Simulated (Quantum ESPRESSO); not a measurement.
# Angle-resolved view of bilayer T-SnS2, part 9 of 12

Wanted: the bands by layer, the work function or ionisation potential, and valence spectra of bilayer T-SnS2.

Quantum ESPRESSO 7.5; DFT, PBEsol, plane waves, ultrasoft GBRV pseudopotentials, scalar-relativistic (the session's first sound run).

So far. Step 10 (With spin–orbit coupling): On this path the gap is indirect, 1.34 eV, with the valence top between K and Γ and the conduction bottom at M. The least direct gap is 1.59 eV. Step 11 (Before relaxation: self-consistent run): Between step 4 and this run (another cell) the value for the gap on the k-mesh moves from 1.35 eV to 1.46 eV.

### Step 13. Projected DOS and spectra

projwfc.x splits the states by atom and shell, which the spectra need, since each shell has its own cross section.

Contents of projwfc.in:

```
&projwfc
  prefix = 'pes'
  outdir = './tmp'
  filpdos = 'pes'
  ngauss = 0
  degauss = 0.00882
  DeltaE = 0.05
  Emin = -29.94
  Emax = 12.06
/
```

Command:

```sh
> OMP_NUM_THREADS=1 mpirun -n 8 projwfc.x -in projwfc.in > projwfc.out
```

Log:

```text
[banner, memory and clock lines left out]
Program PROJWFC v.7.5 starts

          URL

     ./tmp/pes.save/

     IMPORTANT: XC functional enforced from input :
     Exchange-correlation= PBESOL
                           (   1   4  10   8   0   0   0)
     Any further DFT definition will be discarded
     Please, verify this is what you really want

     negative rho (up, down):  5.168E-05 0.000E+00

     Gaussian broadening (read from input): ngauss,degauss=   0    0.008820

     Calling projwave ....
     one sub-group per band group will be used

     linear algebra parallelized on   4 procs

  Problem Sizes
  natomwfc =           34
  nx       =           17
  nbnd     =           34
  nkstot   =           19
  npwx     =         1063
  nkb      =          108

     Atomic states used for projection
     (read from pseudopotential files):

     state #   1: atom   1 (S  ), wfc  1 (l=0 m= 1)
     state #   2: atom   1 (S  ), wfc  2 (l=1 m= 1)
     state #   3: atom   1 (S  ), wfc  2 (l=1 m= 2)
     state #   4: atom   1 (S  ), wfc  2 (l=1 m= 3)
     state #   5: atom   2 (Sn ), wfc  1 (l=2 m= 1)
     state #   6: atom   2 (Sn ), wfc  1 (l=2 m= 2)
     state #   7: atom   2 (Sn ), wfc  1 (l=2 m= 3)
     state #   8: atom   2 (Sn ), wfc  1 (l=2 m= 4)
     state #   9: atom   2 (Sn ), wfc  1 (l=2 m= 5)
     state #  10: atom   2 (Sn ), wfc  2 (l=0 m= 1)
     state #  11: atom   2 (Sn ), wfc  3 (l=1 m= 1)
     state #  12: atom   2 (Sn ), wfc  3 (l=1 m= 2)
     state #  13: atom   2 (Sn ), wfc  3 (l=1 m= 3)
     state #  14: atom   3 (S  ), wfc  1 (l=0 m= 1)
     state #  15: atom   3 (S  ), wfc  2 (l=1 m= 1)
     state #  16: atom   3 (S  ), wfc  2 (l=1 m= 2)
     state #  17: atom   3 (S  ), wfc  2 (l=1 m= 3)
     state #  18: atom   4 (S  ), wfc  1 (l=0 m= 1)
     state #  19: atom   4 (S  ), wfc  2 (l=1 m= 1)
     state #  20: atom   4 (S  ), wfc  2 (l=1 m= 2)
     state #  21: atom   4 (S  ), wfc  2 (l=1 m= 3)
     state #  22: atom   5 (Sn ), wfc  1 (l=2 m= 1)
     state #  23: atom   5 (Sn ), wfc  1 (l=2 m= 2)
     state #  24: atom   5 (Sn ), wfc  1 (l=2 m= 3)
     state #  25: atom   5 (Sn ), wfc  1 (l=2 m= 4)
     state #  26: atom   5 (Sn ), wfc  1 (l=2 m= 5)
     state #  27: atom   5 (Sn ), wfc  2 (l=0 m= 1)
     state #  28: atom   5 (Sn ), wfc  3 (l=1 m= 1)
     state #  29: atom   5 (Sn ), wfc  3 (l=1 m= 2)
     state #  30: atom   5 (Sn ), wfc  3 (l=1 m= 3)
     state #  31: atom   6 (S  ), wfc  1 (l=0 m= 1)
     state #  32: atom   6 (S  ), wfc  2 (l=1 m= 1)
     state #  33: atom   6 (S  ), wfc  2 (l=1 m= 2)
     state #  34: atom   6 (S  ), wfc  2 (l=1 m= 3)

 k =   0.0000000000  0.0000000000  0.0000000000
==== e(   1) =   -21.19495 eV ====
     psi = 0.394*[#   8]+0.394*[#   9]+0.103*[#   6]+0.103*[#   7]+0.001*[#   3]
          +0.001*[#   4]+0.001*[#  16]+0.001*[#  17]
    |psi|^2 = 1.000
==== e(   2) =   -21.19495 eV ====
     psi = 0.394*[#   8]+0.394*[#   9]+0.103*[#   6]+0.103*[#   7]+0.001*[#   3]
          +0.001*[#   4]+0.001*[#  16]+0.001*[#  17]
    |psi|^2 = 1.000
==== e(   3) =   -21.18951 eV ====
     psi = 0.394*[#  25]+0.394*[#  26]+0.103*[#  23]+0.103*[#  24]+0.001*[#  20]
          +0.001*[#  21]+0.001*[#  33]+0.001*[#  34]
    |psi|^2 = 1.000
==== e(   4) =   -21.18951 eV ====
     psi = 0.394*[#  25]+0.394*[#  26]+0.103*[#  23]+0.103*[#  24]+0.001*[#  20]
          +0.001*[#  21]+0.001*[#  33]+0.001*[#  34]
    |psi|^2 = 1.000
==== e(   5) =   -21.15470 eV ====
     psi = 0.997*[#   5]+0.001*[#   2]+0.001*[#  15]
    |psi|^2 = 1.000
==== e(   6) =   -21.14916 eV ====
     psi = 0.997*[#  22]+0.001*[#  19]+0.001*[#  32]
    |psi|^2 = 1.000
==== e(   7) =   -21.12780 eV ====
     psi = 0.395*[#   6]+0.395*[#   7]+0.104*[#   8]+0.104*[#   9]
    |psi|^2 = 1.000
==== e(   8) =   -21.12780 eV ====
     psi = 0.395*[#   6]+0.395*[#   7]+0.104*[#   8]+0.104*[#   9]
    |psi|^2 = 1.000
==== e(   9) =   -21.12220 eV ====
     psi = 0.396*[#  23]+0.396*[#  24]+0.104*[#  25]+0.104*[#  26]
    |psi|^2 = 1.000
==== e(  10) =   -21.12220 eV ====
     psi = 0.396*[#  23]+0.396*[#  24]+0.104*[#  25]+0.104*[#  26]
    |psi|^2 = 1.000
==== e(  11) =   -13.98960 eV ====
     psi = 0.183*[#  14]+0.173*[#  10]+0.166*[#   1]+0.154*[#  18]+0.144*[#  27]
          +0.138*[#  31]+0.013*[#   2]+0.011*[#  32]+0.009*[#  15]+0.007*[#  19]

    |psi|^2 = 0.997
==== e(  12) =   -13.94132 eV ====
     psi = 0.177*[#  31]+0.171*[#  27]+0.165*[#  18]+0.148*[#   1]+0.143*[#  10]
          +0.136*[#  14]+0.017*[#  19]+0.015*[#  15]+0.013*[#  32]+0.011*[#   2]

    |psi|^2 = 0.997
==== e(  13) =   -12.19990 eV ====
     psi = 0.205*[#   1]+0.193*[#  14]+0.189*[#  31]+0.177*[#  18]+0.122*[#  11]
          +0.112*[#  28]
    |psi|^2 = 0.999
==== e(  14) =   -12.09321 eV ====
     psi = 0.205*[#  18]+0.197*[#  31]+0.189*[#  14]+0.180*[#   1]+0.119*[#  28]
          +0.109*[#  11]
    |psi|^2 = 0.999
==== e(  15) =    -5.55349 eV ====
     psi = 0.154*[#  15]+0.151*[#  19]+0.112*[#  10]+0.110*[#  27]+0.105*[#   2]
          +0.103*[#  32]+0.070*[#   1]+0.069*[#  31]+0.060*[#  14]+0.059*[#  18]

    |psi|^2 = 0.994
==== e(  16) =    -5.19469 eV ====
     psi = 0.134*[#  32]+0.132*[#   2]+0.122*[#  27]+0.120*[#  10]+0.092*[#  19]
          +0.089*[#  15]+0.081*[#  18]+0.079*[#  14]+0.072*[#  31]+0.071*[#   1]

    |psi|^2 = 0.993
[...]
psi = 0.248*[#  15]+0.246*[#  19]+0.238*[#  32]+0.238*[#   2]+0.006*[#  28]
          +0.005*[#  11]+0.003*[#   1]+0.003*[#  31]+0.003*[#  10]+0.003*[#  27]

[...]
psi = 0.132*[#  16]+0.132*[#  17]+0.110*[#   3]+0.110*[#   4]+0.099*[#  20]
          +0.099*[#  21]+0.074*[#  33]+0.074*[#  34]+0.047*[#  12]+0.047*[#  13]
          +0.033*[#  29]+0.033*[#  30]
[...]
psi = 0.132*[#  16]+0.132*[#  17]+0.110*[#   3]+0.110*[#   4]+0.099*[#  20]
          +0.099*[#  21]+0.074*[#  33]+0.074*[#  34]+0.047*[#  12]+0.047*[#  13]
          +0.033*[#  29]+0.033*[#  30]
[...]
psi = 0.129*[#  33]+0.129*[#  34]+0.112*[#  20]+0.112*[#  21]+0.093*[#   3]
          +0.093*[#   4]+0.080*[#  16]+0.080*[#  17]+0.048*[#  29]+0.048*[#  30]
          +0.034*[#  12]+0.034*[#  13]
[...]
psi = 0.129*[#  33]+0.129*[#  34]+0.112*[#  20]+0.112*[#  21]+0.093*[#   3]
          +0.093*[#   4]+0.080*[#  16]+0.080*[#  17]+0.048*[#  29]+0.048*[#  30]
          +0.034*[#  12]+0.034*[#  13]
[...]
psi = 0.257*[#   2]+0.255*[#  32]+0.221*[#  19]+0.219*[#  15]+0.008*[#  11]
          +0.008*[#  28]+0.008*[#  14]+0.008*[#  18]+0.004*[#  10]+0.004*[#  27]

[...]
+0.113*[#  34]+0.094*[#  20]+0.094*[#  21]
[...]
+0.002*[#   1]+0.002*[#  31]
[...]
+0.001*[#  29]+0.001*[#  30]
[...]
+0.001*[#  12]+0.001*[#  13]
[...]
+0.016*[#   4]+0.015*[#  31]+0.014*[#   1]
[...]
+0.014*[#  17]+0.008*[#  18]+0.008*[#  14]+0.001*[#  11]
[...]
+0.004*[#  30]+0.003*[#  32]
[...]
k =   0.0000000000  0.1924500897  0.0000000000
[...]
+0.001*[#   4]+0.001*[#  16]+0.001*[#  17]
[...]
+0.001*[#  21]+0.001*[#  33]+0.001*[#  34]
[...]
psi = 0.323*[#   6]+0.323*[#   7]+0.176*[#   8]+0.176*[#   9]
[...]
psi = 0.324*[#  23]+0.324*[#  24]+0.176*[#  25]+0.176*[#  26]
[...]
+0.092*[#  28]
[...]
+0.089*[#  11]
[...]
+0.005*[#  17]+0.005*[#  20]+0.005*[#  21]
[...]
+0.004*[#  14]+0.003*[#  18]+0.001*[#   1]+0.001*[#  31]
[...]
+0.005*[#   1]+0.005*[#  31]+0.004*[#  18]+0.003*[#  14]
[...]
+0.003*[#  13]+0.002*[#  15]+0.002*[#  29]+0.002*[#  30]
[...]
+0.001*[#  31]
[...]
+0.006*[#  14]+0.004*[#  31]+0.003*[#  28]+0.003*[#  11]
[...]
+0.005*[#  28]+0.004*[#  14]+0.004*[#   1]+0.003*[#  18]
[...]
+0.004*[#  33]+0.004*[#  34]+0.003*[#  20]+0.003*[#  21]
[...]
+0.007*[#  33]+0.007*[#  34]+0.006*[#  16]+0.006*[#  17]
[...]
+0.012*[#  18]+0.011*[#  14]+0.001*[#  10]+0.001*[#  27]
[...]
k =   0.0000000000  0.2886751345  0.0000000000
[...]
+0.003*[#   1]+0.003*[#  14]+0.001*[#   2]+0.001*[#  15]
[...]
+0.003*[#  18]+0.003*[#  31]+0.001*[#  19]+0.001*[#  32]
[...]
psi = 0.280*[#   8]+0.280*[#   9]+0.219*[#   6]+0.219*[#   7]
[...]
psi = 0.279*[#  25]+0.279*[#  26]+0.221*[#  23]+0.221*[#  24]
[...]
+0.001*[#  10]
[...]
+0.001*[#  31]
[...]
k =   0.0000000000  0.3849001794  0.0000000000
[...]
psi = 0.375*[#   8]+0.375*[#   9]+0.125*[#   6]+0.125*[#   7]
[...]
psi = 0.374*[#  25]+0.374*[#  26]+0.126*[#  23]+0.126*[#  24]
[...]
+0.001*[#  24]
[...]
+0.001*[#   7]
[...]
+0.001*[#  13]
[...]
+0.001*[#  19]
[...]
k =   0.0000000000  0.4811252242  0.0000000000
[...]
psi = 0.420*[#   8]+0.420*[#   9]+0.080*[#   6]+0.080*[#   7]
[...]
psi = 0.419*[#  25]+0.419*[#  26]+0.081*[#  23]+0.081*[#  24]
[...]
+0.001*[#  14]
[...]
k =   0.0000000000 -0.5773502691  0.0000000000
[...]
psi = 0.431*[#   8]+0.431*[#   9]+0.069*[#   6]+0.069*[#   7]
[...]
psi = 0.431*[#  25]+0.431*[#  26]+0.069*[#  23]+0.069*[#  24]
[...]
k =   0.0833333333  0.1443375673  0.0000000000
[...]
psi = 0.957*[#   5]+0.020*[#   6]+0.020*[#   7]
[...]
psi = 0.957*[#  22]+0.020*[#  23]+0.020*[#  24]
[...]
psi = 0.353*[#   6]+0.353*[#   7]+0.147*[#   8]+0.147*[#   9]
[...]
psi = 0.353*[#  23]+0.353*[#  24]+0.146*[#  25]+0.146*[#  26]
[...]
k =   0.0833333333  0.2405626121  0.0000000000
[...]
+0.001*[#  10]
[...]
k =   0.0833333333  0.3367876570  0.0000000000
[...]
+0.001*[#  24]
[...]
+0.001*[#   7]
[...]
+0.001*[#  15]
[...]
+0.001*[#  15]
[...]
+0.003*[#  18]+0.001*[#  14]
[...]
k =   0.0833333333  0.4330127018  0.0000000000
[...]
+0.001*[#  24]+0.001*[#   8]+0.001*[#   9]
[...]
+0.002*[#  29]+0.002*[#  30]
[...]
+0.003*[#  12]+0.003*[#  13]
[...]
+0.015*[#  31]+0.012*[#  18]
[...]
+0.013*[#  14]+0.012*[#   1]
[...]
+0.012*[#   1]+0.012*[#  18]
[...]
+0.002*[#  13]+0.002*[#  14]+0.001*[#  10]
[...]
+0.061*[#  34]+0.052*[#  19]+0.001*[#  27]
[...]
+0.022*[#  16]+0.022*[#  17]+0.002*[#  18]
[...]
+0.002*[#   1]+0.002*[#  11]
[...]
+0.002*[#   1]+0.002*[#  11]+0.002*[#  31]+0.002*[#  14]
[...]
+0.005*[#  17]+0.005*[#  27]+0.005*[#  20]+0.005*[#  21]
[...]
+0.004*[#  33]+0.004*[#  34]+0.003*[#  10]+0.003*[#  27]
[...]
+0.001*[#  31]
[...]
+0.001*[#  14]
[...]
+0.002*[#  32]
[...]
k =   0.0833333333  0.5292377467  0.0000000000
[...]
+0.006*[#   1]+0.006*[#  14]+0.002*[#   2]+0.002*[#  15]
[...]
+0.006*[#  18]+0.006*[#  31]+0.002*[#  19]+0.002*[#  32]
[...]
+0.001*[#   3]+0.001*[#   4]+0.001*[#  16]+0.001*[#  17]
[...]
+0.001*[#  20]+0.001*[#  21]+0.001*[#  33]+0.001*[#  34]
[...]
|psi|^2 = 1.000
==== e(  10) =   -21.08995 eV ====
     psi = 0.344*[#  25]+0.344*[#  26]+0.189*[#  22]+0.061*[#  23]+0.061*[#  24]

    |psi|^2 = 1.000
==== e(  11) =   -12.14834 eV ====
     psi = 0.224*[#  14]+0.197*[#   1]+0.170*[#  18]+0.148*[#  31]+0.058*[#  12]
[...]
+0.001*[#  20]+0.001*[#  21]
    |psi|^2 = 0.999
==== e(  12) =   -12.11935 eV ====
     psi = 0.215*[#  31]+0.205*[#  18]+0.167*[#   1]+0.151*[#  14]+0.058*[#  29]
[...]
+0.002*[#   2]+0.001*[#  33]+0.001*[#  34]
    |psi|^2 = 0.999
==== e(  13) =   -11.50425 eV ====
     psi = 0.258*[#   1]+0.237*[#  14]+0.205*[#  31]+0.178*[#  18]+0.036*[#  10]
[...]
+0.001*[#  33]+0.001*[#  34]+0.001*[#  32]
    |psi|^2 = 0.998
==== e(  14) =   -11.47201 eV ====
     psi = 0.254*[#  18]+0.240*[#  31]+0.196*[#  14]+0.185*[#   1]+0.036*[#  27]
[...]
+0.004*[#  13]+0.004*[#  11]+0.002*[#  20]+0.002*[#  21]+0.002*[#  23]
          +0.002*[#  24]+0.002*[#  19]+0.002*[#  33]+0.002*[#  34]+0.002*[#   6]
          +0.002*[#   7]+0.001*[#  15]+0.002*[#  25]+0.002*[#  26]+0.001*[#   3]
          +0.001*[#   4]+0.001*[#   8]+0.001*[#   9]+0.001*[#  32]
    |psi|^2 = 0.998
==== e(  15) =    -7.24213 eV ====
     psi = 0.310*[#  10]+0.176*[#  27]+0.059*[#   3]+0.059*[#   4]+0.058*[#  16]
          +0.058*[#  17]+0.037*[#  20]+0.037*[#  21]+0.033*[#  33]+0.033*[#  34]
          +0.031*[#   1]+0.030*[#  14]+0.019*[#  18]+0.019*[#  31]+0.011*[#  15]
          +0.009*[#   2]+0.005*[#  32]+0.004*[#  19]
    |psi|^2 = 0.992
==== e(  16) =    -7.22349 eV ====
     psi = 0.311*[#  27]+0.178*[#  10]+0.060*[#  33]+0.060*[#  34]+0.056*[#  20]
          +0.056*[#  21]+0.036*[#  16]+0.036*[#  17]+0.034*[#   3]+0.034*[#   4]
          +0.031*[#  31]+0.031*[#  18]+0.020*[#  14]+0.019*[#   1]+0.010*[#  19]
          +0.009*[#  32]+0.005*[#   2]+0.004*[#  15]
    |psi|^2 = 0.992
==== e(  17) =    -4.79824 eV ====
     psi = 0.108*[#  11]+0.076*[#  28]+0.072*[#  16]+0.072*[#  17]+0.071*[#   3]
          +0.071*[#   4]+0.051*[#  20]+0.051*[#  21]+0.049*[#  33]+0.049*[#  34]
```

Elapsed: 1.1 s, on 8 MPI ranks of Arm Neoverse V2, shared host.

This step gave:

| Item | Value |
| --- | --- |
| gap from the DOS mesh | 1.463 eV |
| share of occupied states in no projected shell | 0.0046 of the occupied states in the window |

The DOS has structure finer than the step of the table below, so its rows give means over 2.5 eV, whole bins alone (the curve runs from -21.1 to 4.99 eV). Peaks (eV: height): total -20.61: 71.4, -11.01: 10.6, -0.31: 12.9; S 3p -2.21: 4.64, -0.31: 12.5, 2.69: 2.61; S 3s -11.01: 9.33; Sn 5p -11.61: 0.924, -4.01: 1.29, -2.21: 1.40, 4.09: 0.470; Sn 5s -6.71: 1.88, -6.21: 0.846, -5.71: 0.749, 2.59: 1.68.

Table of DOS by E, zero at the valence-band maximum; means over each step; values in states/eV/cell:

```csv
E (eV),total,S 3p,S 3s,Sn 5p,Sn 5s,Sn 4d
-15.0,7.3e-5,0,4.6e-5,0,2.3e-5,0
-12.5,1.91,0.0642,1.34,0.298,0.196,0.00394
-10.0,1.29,0.0107,1.13,0.113,0.0258,0.0128
-7.5,0.783,0.302,0.0688,0.00377,0.402,8.3e-4
-5.0,1.65,0.830,0.224,0.277,0.303,0.00127
-2.5,3.46,2.47,0.121,0.812,0.0202,0.00437
0.0,3.71,3.53,0.0222,0.105,0.00877,0.0118
2.5,1.61,0.860,0.0182,0.0503,0.582,6.2e-4
```

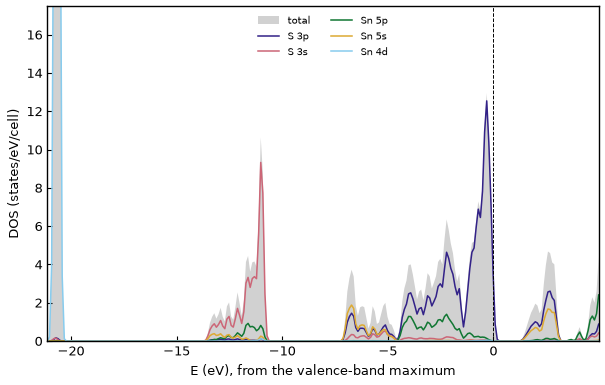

DOS against E. The peaks of deep states run off the scale.

Simulated valence spectra by photon energy, shown to 13 eV, since a deeper line would dwarf them at some energies; the 100 % can be that line's tail at the edge; this run's widths, added to any smearing of the DOS itself: Gaussian 0.15 eV, Lorentzian 0.2 eV plus 0.08 an eV of depth. The intensity by binding energy, zero at the valence-band maximum; values in % of the maximum within 13 eV:

```csv
binding energy (eV),21.2 eV,60 eV,100 eV,1486.7 eV,5414.7 eV
0,47.2,49.1,47.6,42.1,15.9
2,43.6,42.4,40.8,50.1,34.1
4,24.2,25.6,22.0,34.9,28.7
6,6.66,16.3,11.0,30.0,37.9
8,1.13,10.6,3.18,11.8,10.8
10,-,19.1,7.45,29.0,26.6
12,-,36.7,18.6,70.6,70.5
```

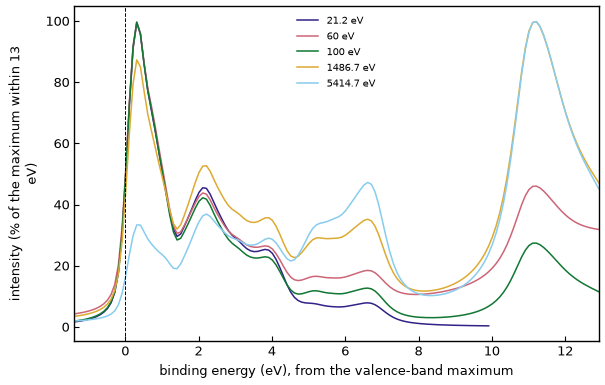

Intensity, plotted against binding energy.

Spectra as before, but with a recipe of its own (widths, and in some runs the light), which changes peak heights and what is resolved: Gaussian 0.15 eV, Lorentzian 0.2 eV plus 0.08 times the binding energy, unpolarised light, analyser at 54.7°, emission 0° from the normal, Fermi edge at 20 K; some photon energies differ too.

Side by side:

```csv
quantity,this run,base run,difference
gap from the DOS mesh (eV),1.463,1.354,0.109
```

One result that differs is the gap from the DOS mesh, 1.46 eV against 1.35 eV.

[end of part 9 of 12]

[Logs are printed without paths, hosts, clocks, repeated set-up lines and the standing remarks that a program may print on its own settings, such as how far it seeks lower states.]

[Hosts, paths, dates, database ids (printed as entryN), source tags and the programs' standing remarks are cut or masked in the printed files.]

[Maps of the electrostatic potential energy from the unnamed code leave out the sawtooth potential of an applied field or a dipole correction, so their vacuum need not be flat; work functions include it.]
